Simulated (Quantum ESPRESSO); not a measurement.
# PbF2 (Fluorocronite): functionals and potentials for phonons, part 2 of 4

Aim: how far do the phonons of PbF2 (Fluorocronite) hang on the functional and the potentials?

Quantum ESPRESSO 7.5; DFT LDA, scalar-relativistic, plane waves, PseudoDojo norm-conserving pseudopotentials.

So far. Step 2 (A probe with smearing): A gap of 4.3 eV opens on this mesh, so the crystal is taken as an insulator; the start stands at -4.5 GPa. Step 4 (Ground state): The cell stands at -0.0060 GPa, close enough for phonons.

The database entry behind the starting cell differs from later determinations by our own check (0.1 to 0.3 % short, probably kX units), so it need not match the best structure at ambient conditions.

### 5. Zone-centre response

At q = 0 one unit cell holds all displacements; symmetry groups them into irreducible representations that are solved one by one. The response to a field gives ε∞ and the Born charges, which polar modes need.

ph.in reads:

```
phonons
&inputph
   prefix = 'x'
   outdir = './tmp'
   fildyn = 'g.dyn'
   tr2_ph = 1.0d-18
   epsil = .true.
/
0.000000000000 0.000000000000 0.000000000000
```

The run is started by

```
OMP_NUM_THREADS=1 mpirun -n 4 ph.x -nk 4 -in ph.in > ph.out
```

What it wrote:

```text
[banners, grids, parts of the stress and lines that vanish by symmetry left out]
[banner, memory and clock lines left out]
Program PHONON v.7.5

     ./tmp/x.save/

     IMPORTANT: XC functional enforced from input :
     Exchange-correlation= PW
                           (   1   4   0   0   0   0   0)
     Any further DFT definition will be discarded
     Please, verify this is what you really want

     G-vector sticks info

     Reading collected, re-writing distributed wavefunctions in ./tmp/

     Number and degeneracy of irreps per q-point
       N         xq(1)         xq(2)         xq(3)   N irreps
       1   0.000000000   0.000000000   0.000000000       3
        3   3   3

     Calculation of q =    0.0000000   0.0000000   0.0000000

     phonons

     bravais-lattice index     =            0
     lattice parameter (alat)  =       7.7650  a.u.
     unit-cell volume          =     331.0565 (a.u.)^3
     number of atoms/cell      =            3
     number of atomic types    =            2
     kinetic-energy cut-off    =      84.0000  Ry
     charge density cut-off    =     336.0000  Ry
     convergence threshold     =      1.0E-18
     beta                      =       0.7000
     number of iterations used =            4
     Exchange-correlation= PW
                           (   1   4   0   0   0   0   0)

     celldm(1)=    7.76496  celldm(2)=    0.00000  celldm(3)=    0.00000
     celldm(4)=    0.00000  celldm(5)=    0.00000  celldm(6)=    0.00000

     crystal axes: (cart. coord. in units of alat)
               a(1) = (  0.0000  0.7071  0.7071 )
               a(2) = (  0.7071  0.0000  0.7071 )
               a(3) = (  0.7071  0.7071  0.0000 )

     reciprocal axes: (cart. coord. in units 2 pi/alat)
               b(1) = ( -0.7071  0.7071  0.7071 )
               b(2) = (  0.7071 -0.7071  0.7071 )
               b(3) = (  0.7071  0.7071 -0.7071 )

     Atoms inside the unit cell:

     Cartesian axes

     site n.  atom      mass           positions (alat units)
        1  Pb    207.2000   tau(    1) = (    0.00000    0.00000    0.00000  )
        2  F      18.9984   tau(    2) = (    0.35355    0.35355    0.35355  )
        3  F      18.9984   tau(    3) = (    1.06066    1.06066    1.06066  )

     Computing dynamical matrix for
                    q = (   0.0000000   0.0000000   0.0000000 )

     49 Sym.Ops. (with q -> -q+G )

     G cutoff =  513.1657  (  34333 G-vectors)     FFT grid: ( 45, 45, 45)
     number of k points=    16
                       cart. coord. in units 2pi/alat
        k(    1) = (   0.0000000   0.0000000   0.0000000), wk =   0.0092593
        k(    2) = (   0.1178511   0.1178511  -0.1178511), wk =   0.0740741
        k(    3) = (   0.2357023   0.2357023  -0.2357023), wk =   0.0740741
        [... further k-points left out ...]

     PseudoPot. # 1 for Pb read from file:
     ./pseudo/Pb.upf
     Pseudo is Norm-conserving + core correction, Zval = 14.0
     Using radial grid of 1638 points,  6 beta functions with:
                l(1) =   0
                l(2) =   0
                l(3) =   1
                l(4) =   1
                l(5) =   2
                l(6) =   2

     PseudoPot. # 2 for F  read from file:
     ./pseudo/F.upf
     Pseudo is Norm-conserving + core correction, Zval =  7.0
     Using radial grid of  824 points,  5 beta functions with:
                l(1) =   0
                l(2) =   0
                l(3) =   1
                l(4) =   1
                l(5) =   2

     Mode symmetry, O_h (m-3m)  point group:

     Electric field:
     Dielectric constant
     Born effective charges as d Force / d E

     Atomic displacements:
     There are    3 irreducible representations

     Representation     1      3 modes -  To be done

     Representation     2      3 modes -  To be done

     Representation     3      3 modes -  To be done

     Alpha used in Ewald sum =   2.8000

     Electric Fields Calculation

      iter #   1   av.it.:   7.6
      thresh= 1.000E-02 alpha_mix =  0.700 |ddv_scf|^2 =  2.577E-07

      iter #   2   av.it.:  13.8
      thresh= 5.076E-05 alpha_mix =  0.700 |ddv_scf|^2 =  1.500E-07

      iter #   3   av.it.:  12.9
      thresh= 3.873E-05 alpha_mix =  0.700 |ddv_scf|^2 =  1.814E-10

      iter #   4   av.it.:  13.9
      thresh= 1.347E-06 alpha_mix =  0.700 |ddv_scf|^2 =  1.451E-12

      iter #   5   av.it.:  13.5
      thresh= 1.205E-07 alpha_mix =  0.700 |ddv_scf|^2 =  6.976E-14

      iter #   6   av.it.:  13.4
      thresh= 2.641E-08 alpha_mix =  0.700 |ddv_scf|^2 =  1.504E-16

      iter #   7   av.it.:  13.8
      thresh= 1.226E-09 alpha_mix =  0.700 |ddv_scf|^2 =  3.698E-18

      iter #   8   av.it.:  14.0
      thresh= 1.923E-10 alpha_mix =  0.700 |ddv_scf|^2 =  2.718E-20

     End of electric fields calculation

          Dielectric constant in cartesian axis

          (       3.444115419      -0.000000000       0.000000000 )
          (       0.000000000       3.444115419       0.000000000 )
          (       0.000000000       0.000000000       3.444115419 )

          Effective charges (d Force / dE) in cartesian axis without acoustic sum rule applied (asr)

           atom    1  Pb    Mean Z*:        3.22691
      Ex  (        3.22691       -0.00000        0.00000 )
      Ey  (       -0.00000        3.22691       -0.00000 )
      Ez  (        0.00000       -0.00000        3.22691 )
           atom    2  F     Mean Z*:       -1.61296
      Ex  (       -1.61296        0.00000        0.00000 )
      Ey  (        0.00000       -1.61296       -0.00000 )
      Ez  (       -0.00000       -0.00000       -1.61296 )
           atom    3  F     Mean Z*:       -1.61296
      Ex  (       -1.61296        0.00000       -0.00000 )
      Ey  (       -0.00000       -1.61296        0.00000 )
      Ez  (       -0.00000       -0.00000       -1.61296 )

          Effective charges Sum: Mean:        0.00100
              0.00100       -0.00000        0.00000
             -0.00000        0.00100       -0.00000
              0.00000       -0.00000        0.00100

          Effective charges (d Force / dE) in cartesian axis with asr applied:
           atom    1  Pb    Mean Z*:        3.22658
      E*x (        3.22658       -0.00000        0.00000 )
      E*y (       -0.00000        3.22658        0.00000 )
      E*z (        0.00000        0.00000        3.22658 )
           atom    2  F     Mean Z*:       -1.61329
      E*x (       -1.61329        0.00000        0.00000 )
      E*y (        0.00000       -1.61329       -0.00000 )
      E*z (       -0.00000       -0.00000       -1.61329 )
           atom    3  F     Mean Z*:       -1.61329
      E*x (       -1.61329        0.00000       -0.00000 )
      E*y (       -0.00000       -1.61329        0.00000 )
      E*z (       -0.00000       -0.00000       -1.61329 )

     Representation #   1 modes #   1   2   3

     Self-consistent Calculation

      iter #   1   av.it.:   7.8
      thresh= 1.000E-02 alpha_mix =  0.700 |ddv_scf|^2 =  7.806E-07

      iter #   2   av.it.:  13.4
      thresh= 8.835E-05 alpha_mix =  0.700 |ddv_scf|^2 =  9.704E-09

      iter #   3   av.it.:  13.6
      thresh= 9.851E-06 alpha_mix =  0.700 |ddv_scf|^2 =  3.369E-11

      iter #   4   av.it.:  14.0
      thresh= 5.804E-07 alpha_mix =  0.700 |ddv_scf|^2 =  1.342E-13

      iter #   5   av.it.:  13.8
      thresh= 3.663E-08 alpha_mix =  0.700 |ddv_scf|^2 =  7.244E-16

      iter #   6   av.it.:  14.0
      thresh= 2.692E-09 alpha_mix =  0.700 |ddv_scf|^2 =  1.112E-17

[...]
End of self-consistent calculation

     Convergence has been achieved

     Representation #   2 modes #   4   5   6

     Self-consistent Calculation

[...]
End of self-consistent calculation

     Convergence has been achieved

     Representation #   3 modes #   7   8   9

     Self-consistent Calculation

[...]
iter #   2   av.it.:  14.2
      thresh= 1.413E-04 alpha_mix =  0.700 |ddv_scf|^2 =  1.195E-06

      iter #   3   av.it.:  13.4
      thresh= 1.093E-04 alpha_mix =  0.700 |ddv_scf|^2 =  6.440E-10

      iter #   4   av.it.:  13.8
      thresh= 2.538E-06 alpha_mix =  0.700 |ddv_scf|^2 =  9.510E-12

      iter #   5   av.it.:  13.8
      thresh= 3.084E-07 alpha_mix =  0.700 |ddv_scf|^2 =  6.747E-14

      iter #   6   av.it.:  14.0
      thresh= 2.597E-08 alpha_mix =  0.700 |ddv_scf|^2 =  3.256E-16

      iter #   7   av.it.:  13.7
      thresh= 1.805E-09 alpha_mix =  0.700 |ddv_scf|^2 =  1.052E-18

      iter #   8   av.it.:  14.1
      thresh= 1.026E-10 alpha_mix =  0.700 |ddv_scf|^2 =  6.169E-20

     End of self-consistent calculation

     Convergence has been achieved

     Number of q in the star =    1
     List of q in the star:
          1   0.000000000   0.000000000   0.000000000

          Dielectric constant in cartesian axis

          (       3.444115419      -0.000000000       0.000000000 )
          (       0.000000000       3.444115419       0.000000000 )
          (       0.000000000       0.000000000       3.444115419 )

          Effective charges (d Force / dE) in cartesian axis without acoustic sum rule applied (asr)

           atom    1  Pb    Mean Z*:        3.22691
      Ex  (        3.22691       -0.00000        0.00000 )
      Ey  (       -0.00000        3.22691       -0.00000 )
      Ez  (        0.00000       -0.00000        3.22691 )
           atom    2  F     Mean Z*:       -1.61296
      Ex  (       -1.61296        0.00000        0.00000 )
      Ey  (        0.00000       -1.61296       -0.00000 )
      Ez  (       -0.00000       -0.00000       -1.61296 )
           atom    3  F     Mean Z*:       -1.61296
      Ex  (       -1.61296        0.00000       -0.00000 )
      Ey  (       -0.00000       -1.61296        0.00000 )
      Ez  (       -0.00000       -0.00000       -1.61296 )

          Effective charges Sum: Mean:        0.00100
              0.00100       -0.00000        0.00000
             -0.00000        0.00100       -0.00000
              0.00000       -0.00000        0.00100

          Effective charges (d Force / dE) in cartesian axis with asr applied:
           atom    1  Pb    Mean Z*:        3.22658
      E*x (        3.22658       -0.00000        0.00000 )
      E*y (       -0.00000        3.22658        0.00000 )
      E*z (        0.00000        0.00000        3.22658 )
           atom    2  F     Mean Z*:       -1.61329
      E*x (       -1.61329        0.00000        0.00000 )
      E*y (        0.00000       -1.61329       -0.00000 )
      E*z (       -0.00000       -0.00000       -1.61329 )
           atom    3  F     Mean Z*:       -1.61329
      E*x (       -1.61329        0.00000       -0.00000 )
      E*y (       -0.00000       -1.61329        0.00000 )
      E*z (       -0.00000       -0.00000       -1.61329 )

     Diagonalizing the dynamical matrix

     q = (    0.000000000   0.000000000   0.000000000 )

 **************************************************************************
     freq (    1) =      -0.032574 [THz] =      -1.086557 [cm-1]
     freq (    2) =      -0.032574 [THz] =      -1.086557 [cm-1]
     freq (    3) =      -0.032574 [THz] =      -1.086557 [cm-1]
     freq (    4) =       3.934377 [THz] =     131.236689 [cm-1]
     freq (    5) =       3.934377 [THz] =     131.236689 [cm-1]
     freq (    6) =       3.934377 [THz] =     131.236689 [cm-1]
     freq (    7) =       7.847862 [THz] =     261.776489 [cm-1]
     freq (    8) =       7.847862 [THz] =     261.776489 [cm-1]
     freq (    9) =       7.847862 [THz] =     261.776489 [cm-1]
 **************************************************************************

     Mode symmetry, O_h (m-3m)  point group:

     freq (   1-   3) =         -1.1  [cm-1]   --> T_1u G_15  G_4- I
     freq (   4-   6) =        131.2  [cm-1]   --> T_1u G_15  G_4- I
     freq (   7-   9) =        261.8  [cm-1]   --> T_2g G_25' G_5+ R
```

Run time: 2.7 min. Hardware: 4 MPI ranks of Intel Xeon at 2.70GHz, shared host; 11 min of CPU time.

Numbers from this step:

- miss of the charge sum rule: 9.90e-4 e
- largest acoustic frequency at the zone centre before the sum rule: -1.09 cm⁻¹
- highest optical zone-centre mode (no LO-TO term): 261.8 cm⁻¹
- lowest optical zone-centre mode: 131.2 cm⁻¹
- mean high-frequency dielectric constant: 3.444
- largest Born charge in size (third of the trace): 3.227 e

Born charge (rows field, columns displacement), before the sum rule (e), principal values of the symmetric part by kind of site:

```tsv
atom	atoms with these values	low	middle	high	mean
Pb1	1	3.23	3.23	3.23	3.23
F2	2	-1.61	-1.61	-1.61	-1.61
```

In full for F2:

```
-1.61  0.00  0.00
 0.00 -1.61  0.00
 0.00  0.00 -1.61
```

High-frequency dielectric tensor:

```
3.44 0.00 0.00
0.00 3.44 0.00
0.00 0.00 3.44
```

The acoustic modes at Γ come out as far as 1.1 cm⁻¹ from zero, where they should vanish, a small numerical error; the Born charges miss their sum rule by 9.9e-4 e, which is good.

### 6. Zone-centre analysis

A rigid shift of the crystal must cost nothing, but grids and finite bases break this; the acoustic sum rule is imposed before the matrix is diagonalised again. With Born charges the intensities follow, and the static dielectric tensor.

dynmat.in reads:

```
&input
   fildyn = 'g.dyn'
   asr = 'simple'
   fileig = 'dynmat.eig'
   lperm = .true.
/
```

The run is started by

```
dynmat.x -in dynmat.in > dynmat.out
```

What it wrote:

```text
[banner, memory and clock lines left out]
Program DYNMAT v.7.5

     Reading Dynamical Matrix from file g.dyn
     ...Force constants read
     ...epsilon and Z* read
     A direction for q was not specified:TO-LO splitting will be absent

     Polarizability (A^3 units)
     multiply by 0.551054 for Clausius-Mossotti correction
         9.541516    0.000000    0.000000
        -0.000000    9.541516    0.000000
         0.000000    0.000000    9.541516

     IR activities are in (D/A)^2/amu units

# mode   [cm-1]    [THz]      IR
    1     -0.00   -0.0000    0.0000
    2      0.00    0.0000    0.0000
    3      0.00    0.0000    0.0000
    4    131.28    3.9357    7.4805
    5    131.28    3.9357    7.4805
    6    131.28    3.9357    7.4805
    7    261.80    7.8487    0.0000
    8    261.80    7.8487    0.0000
    9    261.80    7.8487    0.0000

Electronic dielectric permittivity tensor (relative, adimensional)
         3.444115    0.000000    0.000000
        -0.000000    3.444115    0.000000
         0.000000    0.000000    3.444115

 ... with zone-center polar mode contributions
        22.314282   -0.000000   -0.000000
        -0.000000   22.314282    0.000000
        -0.000000    0.000000   22.314282

[end of the log left out, with the tail of the file of modes that dynmat.x writes under the same name]
```

It took 0.73 s on 1 thread.

Numbers from this step:

| Property | Result |
| --- | --- |
| lowest optical zone-centre mode | 131.3 cm⁻¹ |
| mean static dielectric constant | 22.31 |

Unit eigenvectors of the mass-weighted matrix after the sum rule; no LO-TO term. Modes at Γ, with each element's share of the kinetic energy:

```tsv
mode	frequency (cm⁻¹)	symmetry	Pb %	F %
1	0.0	acoustic	85	15
2	0.0	acoustic	85	15
3	0.0	acoustic	85	15
4	131.3	T1u	15	85
5	131.3	T1u	15	85
6	131.3	T1u	15	85
7	261.8	T2g	0	100
8	261.8	T2g	0	100
9	261.8	T2g	0	100
```

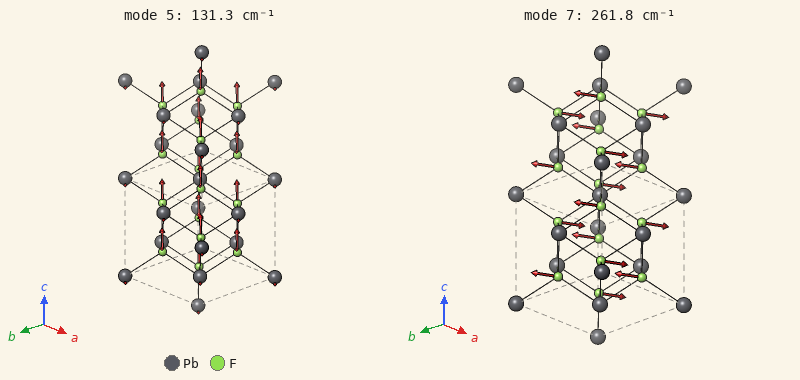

Displacement patterns of modes 5 and 7 at Γ; arrows are exaggerated. 1×1×2 conventional cells are drawn. Some periodic images of atoms are drawn too.

Degenerate modes summed, no LO-TO term. Infrared lines, with heights relative to the strongest:

```tsv
position (cm⁻¹)	lines merged	label	IR intensity, relative
131	3	T1u	100
262	3	T2g	0.0
```

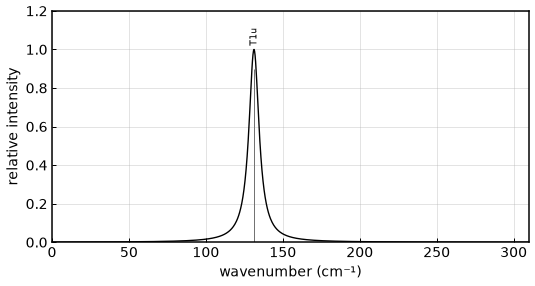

The infrared spectrum, broadened with Lorentzians of width 8 cm⁻¹; bars mark the lines.

Static dielectric tensor (ions relaxed, fixed cell):

```
22.31  0.00  0.00
 0.00 22.31  0.00
 0.00  0.00 22.31
```

The rule moves no optical mode by more than 0.1 cm⁻¹.

### 7. The LO-TO splitting (1 0 0)

A longitudinal polar mode sets up a macroscopic field that stiffens it; the term hangs on the direction from which q goes to zero.

dynmat.in reads:

```
&input
   fildyn = 'g.dyn'
   asr = 'simple'
   fileig = 'dynmat.eig'
   q(1) = 1.0
   q(2) = 0.0
   q(3) = 0.0
/
```

The run is started by

```
dynmat.x -in dynmat.in > dynmat.out
```

What it wrote:

```text
[banner, memory and clock lines left out]
Program DYNMAT v.7.5

     Reading Dynamical Matrix from file g.dyn
     ...Force constants read
     ...epsilon and Z* read

     Polarizability (A^3 units)
     multiply by 0.551054 for Clausius-Mossotti correction
         9.541516    0.000000    0.000000
        -0.000000    9.541516    0.000000
         0.000000    0.000000    9.541516

     IR activities are in (D/A)^2/amu units

# mode   [cm-1]    [THz]      IR
    1     -0.00   -0.0000    0.0000
    2      0.00    0.0000    0.0000
    3      0.00    0.0000    0.0000
    4    131.28    3.9357    7.4805
    5    131.28    3.9357    7.4805
    6    261.80    7.8487    0.0000
    7    261.80    7.8487    0.0000
    8    261.80    7.8487    0.0000
    9    334.16   10.0179    7.4805

[end of the log left out, with the tail of the file of modes that dynmat.x writes under the same name]
```

Wall time 0.69 s (1 thread).

This step gave:

```yaml
highest_mode_moved_by_the_lo_to_term: 334.2 cm⁻¹
```

Zone-centre frequencies as printed; negative means imaginary. Modes:

```tsv
mode	frequency (cm⁻¹)
1	0
2	0
3	0
4	131.3
5	131.3
6	261.8
7	261.8
8	261.8
9	334.2
```

The field moves one mode, from 131 to 334 cm⁻¹; the others stay.

### 8. Relaxing the cell and atoms, PBE, PseudoDojo NC

Each level has its own equilibrium cell, and frequencies belong to that cell.

The potential files change with the level, under the same file names as before.

This step: DFT PBE, scalar-relativistic, plane waves, PseudoDojo norm-conserving pseudopotentials (Quantum ESPRESSO 7.5).

relax.in reads:

```
&control
   calculation = 'vc-relax'
   prefix = 'x'
   outdir = './tmp'
   pseudo_dir = './pseudo'
   tprnfor = .true.
   tstress = .true.
   forc_conv_thr = 2.0d-05
   etot_conv_thr = 1.0d-07
   nstep = 40
/
&system
   ibrav = 0
   nat = 3
   ntyp = 2
   ecutwfc = 101
   occupations = 'fixed'
   nbnd = 16
/
&electrons
   conv_thr = 1.0d-11
   mixing_beta = 0.7
   electron_maxstep = 100
/
&ions
/
&cell
   press_conv_thr = 0.2
/
ATOMIC_SPECIES
 Pb    207.2000  Pb.upf
 F      18.9984  F.upf
CELL_PARAMETERS angstrom
     0.000000000    2.905528757    2.905528757
     2.905528757    0.000000000    2.905528757
     2.905528757    2.905528757    0.000000000
ATOMIC_POSITIONS crystal
 Pb     0.000000000   0.000000000   0.000000000
 F      0.250000000   0.250000000   0.250000000
 F      0.750000000   0.750000000   0.750000000
K_POINTS automatic
 6 6 6 0 0 0
```

The run is started by

```
OMP_NUM_THREADS=1 mpirun -n 4 pw.x -nk 4 -in relax.in > relax.out
```

What it wrote:

```text
[banners, grids, parts of the stress and lines that vanish by symmetry left out]
[banner, memory and clock lines left out]
Program PWSCF v.7.5

[...]
kinetic-energy cutoff     =     101.0000  Ry
     charge density cutoff     =     404.0000  Ry
     scf convergence threshold =      1.0E-11
[...]
energy convergence thresh.=      1.0E-07
     force convergence thresh. =      2.0E-05
     press convergence thresh. =      2.0E-01
     Exchange-correlation= PBE
                           (   1   4   3   4   0   0   0)
[...]
48 Sym. Ops., with inversion, found
[...]
number of k points=    16
[...]
End of self-consistent calculation
[...]
highest occupied, lowest unoccupied level (ev):     6.2190   10.6640
!    total energy              =    -239.56014011 Ry
[...]
convergence has been achieved in  12 iterations
[...]
charge density cutoff     =     404.0000  Ry
     scf convergence threshold =      1.0E-13
[...]
press convergence thresh. =      2.0E-01
     Exchange-correlation= PBE
                           (   1   4   3   4   0   0   0)
[...]
48 Sym. Ops., with inversion, found
[...]
number of k points=    16
[...]
End of self-consistent calculation
[...]
highest occupied, lowest unoccupied level (ev):     4.7043    9.1466
!    total energy              =    -239.56850705 Ry
[...]
convergence has been achieved in  16 iterations
[...]
atom    1 type  1   force =    -0.00000000    0.00000000   -0.00000000
     atom    2 type  2   force =    -0.00000000   -0.00000000    0.00000000
     atom    3 type  2   force =     0.00000000    0.00000000    0.00000000
     Total force =     0.000000     Total SCF correction =     0.000000
[...]
total   stress  (Ry/bohr**3)                   (kbar)     P=        0.02
[...]
XML data file, charge density, pseudopotentials, collected wavefunctions
```

Run time: 63 s. Hardware: 4 MPI ranks; 4.2 min of CPU time.

Relaxation path:

```tsv
step	energy less that of the first step (eV)	largest force (eV/Å)	pressure (GPa)	volume (Å³)
1	0.0000	0.0000	8.07	49.06
2	-0.0775	0.0000	4.21	51.10
3	-0.1122	0.0000	0.74	53.42
4	-0.1135	0.0000	0.07	53.95
5	-0.1136	0.0000	0.00	54.00
6	-0.1136	0.0000	0.00	54.00
7	-0.1138	0.0000	0.00	54.00
```

```tsv
conventional cell, symmetrised	before	after	change
a (Å)	5.811	6.000	+3.3 %
b (Å)	5.811	6.000	+3.3 %
c (Å)	5.811	6.000	+3.3 %
volume (Å³/atom)	16.35	18.00	+10.1 %
```

The relaxed structure:

```
Pb F
1.0
     0.00000    3.00004    3.00004
     3.00004    0.00000    3.00004
     3.00004    3.00004    0.00000
Pb F
1 2
Direct
  0.00000 0.00000 0.00000
  0.25000 0.25000 0.25000
  0.75000 0.75000 0.75000
```

Numbers from this step:

* volume per atom: 18.00 Å³
* pressure: 0.002 GPa
* gap on the k-mesh: 4.442 eV

The volume changes by +10.1 % from the cell with which this run began.

(Continued in part 3 of 4.)

[Host names and launcher messages were left out of these logs when they were recorded.]

[Logs are printed without paths, hosts, clocks, repeated set-up lines and the standing remarks that a program may print on its own settings, such as how far it seeks lower states.]

[Hosts, paths, dates, database ids (printed as entryN), source tags and the programs' standing remarks are cut or masked in the printed files.]
